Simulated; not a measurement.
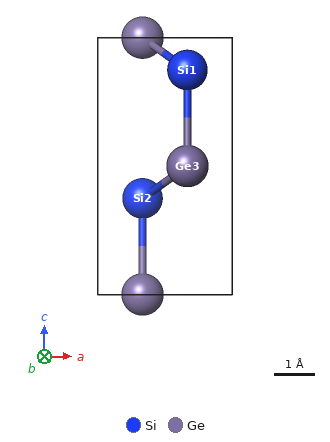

Fig. 1: The structure as given in the input (ball-and-stick view of the cell of the calculation, along the b axis; atoms are numbered from 1 in the order of the input). Near neighbours in the crystal (not all of them lie inside the picture): Si has 4 Ge at 2.40 to 2.41 Å; Ge has 4 Si at 2.40 to 2.41 Å.

Single-point calculation of GeSi

- system: GeSi (4 atoms in the cell)
- method: DFT r2SCAN, scalar-relativistic, plane waves, PAW, no spin polarisation

The structure derives from a Materials Project entry. It belongs to a series of runs on one base structure; here: the database's cell and atoms. Figures and captions count atoms from 1; the log counts them from 0 in places.

Input:
```yaml
crystal:
  lattice:
    - [3.9044512986, 0.0, 0.0]
    - [-1.9522256493, 3.3813540124, 0.0]
    - [0.0, 0.0, 6.450783]
  atoms:
    - { symbol: Si, position: [0.66666667, 0.33333333, 0.874607] }
    - { symbol: Si, position: [0.33333333, 0.66666667, 0.374607] }
    - { symbol: Ge, position: [0.66666667, 0.33333333, 0.500392] }
    - { symbol: Ge, position: [0.33333333, 0.66666667, 0.000392] }
basis:
  ecutwfc: 500
kpoints:
  mp_grid: { grid: [12, 12, 4] }
hamiltonian:
  xc: r2scan
scf:
  occupations: { method: gaussian, width: 0.02 }
output:
  forces: true
  stress: true
  eigenvalues: true
  populations: true
```

Hardware: 1 thread of Arm Neoverse V2, 128 GiB of memory available, shared host.

Launch command:
```bash
dft run input.yaml --threads 1 --pin off --max-ram 2560MiB --backend cpu --events-out ev --progress --plain --runs-dir out
```

What the program printed:
```
Engine: dft, aarch64-unknown-linux-gnu
Pseudopotentials: kind: paw
Pseudopotential: Si, paw, valence charge 4, recommended cutoff 500 eV (meta_gga), Si.paw
Pseudopotential: Ge, paw, valence charge 14, recommended cutoff 500 eV (meta_gga), Ge.paw
Functional definition: r2SCAN
  parameter k0 = 0.174
  parameter k1 = 0.065
  parameter a1 = 4.9479
  exchange = r2scan_x(k0 = k0, k1 = k1, a1 = a1)
  correlation = r2scan_c
Crystal: 4 atoms, lattice volume = 85.165 Å³
Basis set: ecut = 500 eV, 2153 PW (Γ), exchange–correlation on 120×120×192 points (64 copies of the dense FFT grid, shifted against one another)
Bands: 22, of which v1, the nominal top of the filled ones, is band 18 counted from 1 (17 counted from 0)
Symmetry: 12 space group operations
Space group: P63mc (ITA 186), of the structure as read, at distance tolerance 4.4e-5 Å
k-points: 57 of 576 (time reversal used)
Non-local potential: Si, projectors of the file, l = 0: 2, l = 1: 2, l = 2: 2
Non-local potential: Ge, projectors of the file, l = 0: 2, l = 1: 2, l = 2: 3, l = 3: 1
PAW form: soft (Blöchl's): semilocal exchange-correlation on the pseudo side does not see the compensation charge
PAW frozen core: Si, regenerated for the run's functional (the file was generated under x = pbe(κ = 0.804, μ = 0.2195149727645171), c = pbe(β = 0.06672455060314922))
PAW frozen core: Ge, regenerated for the run's functional (the file was generated under x = pbe(κ = 0.804, μ = 0.2195149727645171), c = pbe(β = 0.06672455060314922))
PAW one-centre angular grid: Si, 302 points (default); XC on 160 Gauss nodes
PAW one-centre angular grid: Ge, 590 points (default); XC on 160 Gauss nodes
Initial density: superposition of atomic densities (neutral atoms: chi_scale 0, normalization atom), corrected by the library's trained network
Initial wavefunctions: pseudopotential atomic-orbital guess
Functional: x = r2scan, c = r2scan; τ floored in thin density (d = 2e-4 eV/Å³)
SCF iter   1: F=—  HF=-9883.817068 eV  |F-HF|=—  |Δ(HF+E_count)|=         —  Δρ=5.62e-3  dr2=2.56e-2  dr2_τ=1.58e-2  ethr=1.77e-3  ⟨swp⟩=6.4  Hψ=6149  notcnv=0
preconditioner: auto → Resta (q_TF=auto, 2.364 Å⁻¹)  ε∞=4.5  [insulator: Δε(μ)=0.648 eV  Ē_g=8.616 eV  σ=0.020 eV  W_gap=1.00  n_scr=22 (ndim 8)  ℏωp=16.1 eV  f_vac=0.013  D(μ)=0.00/eV (n_scr^D=0)  ε∞_Penn≈4.5]
SCF iter   2: F=—  HF=-9883.836358 eV  |F-HF|=—  |Δ(HF+E_count)|=   1.93e-2  Δρ=2.16e-3  dr2=3.68e-3  dr2_τ=4.32e-5  ethr=7.12e-5  ⟨swp⟩=3.0  Hψ=3126  notcnv=0
SCF iter   3: F=—  HF=-9883.835633 eV  |F-HF|=—  |Δ(HF+E_count)|=   7.24e-4  Δρ=1.35e-3  dr2=1.22e-3  dr2_τ=9.93e-6  ethr=1.02e-5  ⟨swp⟩=2.1  Hψ=1852  notcnv=0
SCF iter   4: F=—  HF=-9883.835474 eV  |F-HF|=—  |Δ(HF+E_count)|=   1.60e-4  Δρ=2.02e-4  dr2=2.29e-5  dr2_τ=1.72e-7  ethr=3.39e-6  ⟨swp⟩=2.0  Hψ=1643  notcnv=0
SCF iter   5: F=—  HF=-9883.835475 eV  |F-HF|=—  |Δ(HF+E_count)|=   6.59e-7  Δρ=3.98e-5  dr2=1.23e-6  dr2_τ=1.14e-8  ethr=6.37e-8  ⟨swp⟩=2.0  Hψ=2217  notcnv=0
SCF iter   6: F=-9883.835474 eV  HF=-9883.835474 eV  |F-HF|=1.13e-8  |Δ(HF+E_count)|=   1.86e-7  Δρ=5.88e-6  dr2=3.56e-8  dr2_τ=2.87e-10  ethr=2.78e-10  ⟨swp⟩=3.6  Hψ=5862  notcnv=0
SCF 1 converged in 6 iterations: F = -9883.835474 eV  dr2 = 3.56e-8
  greatest PAW one-centre occupation: 0.998 electrons in one spin orbital (limit 2), on the Ge atom at site 2 (counted from 0), in its partial waves of l = 2
SCF converged after 6 iterations
Free energy (F): -9883.835474 eV
Harris-Foulkes:  -9883.835474 eV  (|F-HF|=1.13e-8)
Internal energy: -9883.835474 eV  (E = F + TS)
E sigma→0 (E₀):  -9883.835474 eV
Fermi energy:    7.901298 eV
--- Per-component energies (eV) ---
  E_band       = -322.737603
  E_kinetic    = 303.096242
  E_local      = -5305.098128  (includes V_loc(G=0)·N_el)
  E_nonlocal   = 890.634000
  E_hartree    = 2335.347156
  E_xc         = -241.408273
  E_vxc        = -235.578070  (∫ρ·V_xc dr)
  E_paw        = -5108.013466  (= ΣΔE_a)
  E_vpaw       = -657.992689  (= ΣTr[D̂ρ^β])
  E_aug_tail   = 0.000037  (compensation charges beyond the density's cutoff)
  E_vtau       = 11.513768  (kinetic-family band-sum trace: ∫τ·v_τ [+ j·A + Jᵃ·Aᵃ] dr)
  E_ewald      = -2756.068646
  E_core_change = -2.324397  (= ΣΔE_core)
  E_smearing   = -0.000000  (= −TS)
  E_closure    = -0.000000  (closes the sum)
  Σ components = -9883.835474   (vs F -9883.835474, Δ=0.00e0)
--- Forces (eV/Å), atoms counted from 1 ---
  atom   1  Si     0.00000000    -0.00000000    -0.01729245
  atom   2  Si     0.00000000     0.00000000    -0.01729245
  atom   3  Ge     0.00000000    -0.00000000     0.01729205
  atom   4  Ge    -0.00000000     0.00000000     0.01729205
  max |Σ_I F_I| component: 7.95e-7 eV/Å
--- Stress (GPa, compression-positive) ---
        0.025705       0.000000       0.000000
       -0.000000       0.025705       0.000000
        0.000000       0.000000       0.047395
  P = ⅓ Tr σ = 0.0329 GPa (0.329 kbar)
--- Band table (eV; the first three rows and the last of 57) ---
  k-point 0: bands = ["-17.5720", "-17.5719", "-17.5686", "-17.5686", "-17.5654", "-17.5654", "-17.5385", "-17.5385", "-17.5342", "-17.5342", "-5.6123", "-3.3585", "-0.1729", "5.9118", "5.9118", "7.2518", "7.5707", "7.5707", "8.3539", "9.5131", "9.8073", "9.8073"]
  k-point 1: bands = ["-17.5720", "-17.5719", "-17.5682", "-17.5682", "-17.5659", "-17.5659", "-17.5379", "-17.5379", "-17.5348", "-17.5348", "-5.4080", "-3.9439", "0.8188", "5.3514", "6.0821", "6.0821", "7.1993", "7.1993", "8.5612", "9.9922", "10.1696", "10.1696"]
  k-point 2: bands = ["-17.5719", "-17.5719", "-17.5671", "-17.5671", "-17.5671", "-17.5671", "-17.5363", "-17.5363", "-17.5363", "-17.5363", "-4.8151", "-4.8151", "2.8840", "2.8840", "6.5591", "6.5591", "6.5591", "6.5591", "9.1570", "9.1570", "10.9113", "10.9113"]
  k-point 56: bands = ["-17.5721", "-17.5721", "-17.5623", "-17.5623", "-17.5613", "-17.5613", "-17.5359", "-17.5359", "-17.5358", "-17.5358", "-2.2450", "-2.2450", "-0.4909", "-0.4909", "2.9060", "2.9060", "5.3627", "5.3627", "9.2571", "9.2571", "11.6746", "11.6746"]
--- Löwdin populations: 4 sites ---
  site symbol       q [e]
     0     Si      3.8638
     1     Si      3.8638
     2     Ge     14.0747
     3     Ge     14.0747
  spilling = 0.003417 (of n_electrons = 36.000000)
```

File populations.tsv:
```
# site	symbol	l	j	q
# orbitals = lowdin
# n_electrons = 36.000000
# spilling = 0.003417
0	Si	0_3S	-	1.184394
0	Si	1_3P	-	2.679407
1	Si	0_3S	-	1.184394
1	Si	1_3P	-	2.679407
2	Ge	0_4S	-	1.270823
2	Ge	1_4P	-	2.808639
2	Ge	2_3D	-	9.995224
3	Ge	0_4S	-	1.270823
3	Ge	1_4P	-	2.808639
3	Ge	2_3D	-	9.995224
```

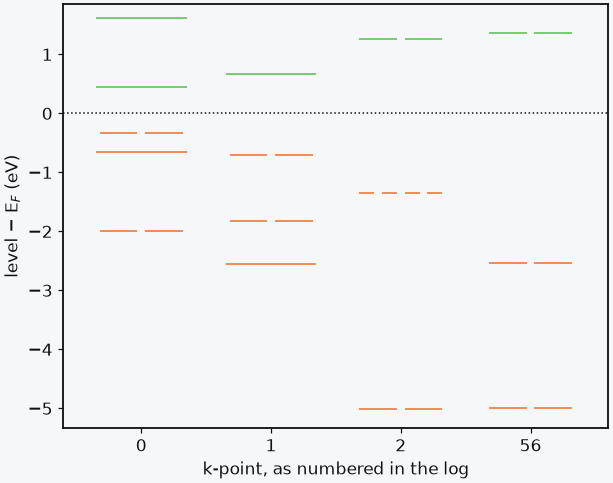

Fig. 2: Kohn–Sham levels near the Fermi level (dotted) at the few k-points that the log prints; levels within 0.02 eV of each other stand side by side. Among these points the highest filled and lowest empty levels are 0.78 eV apart; the gap on the full mesh, 0.66 eV, has an edge at a point that isn't printed.

Key numbers:

```csv
quantity,value
outcome,converged
space group (tolerance 0.01 Å),P6₃mc (186)
electrons treated,36
free energy,−9883.8355 eV
Fermi energy,7.901 eV
gap on the k-point mesh,0.66 eV
pressure,0.03 GPa
largest force (length of the vector),0.017 eV/Å
wall time,27 s
peak memory,0.5 GiB
```
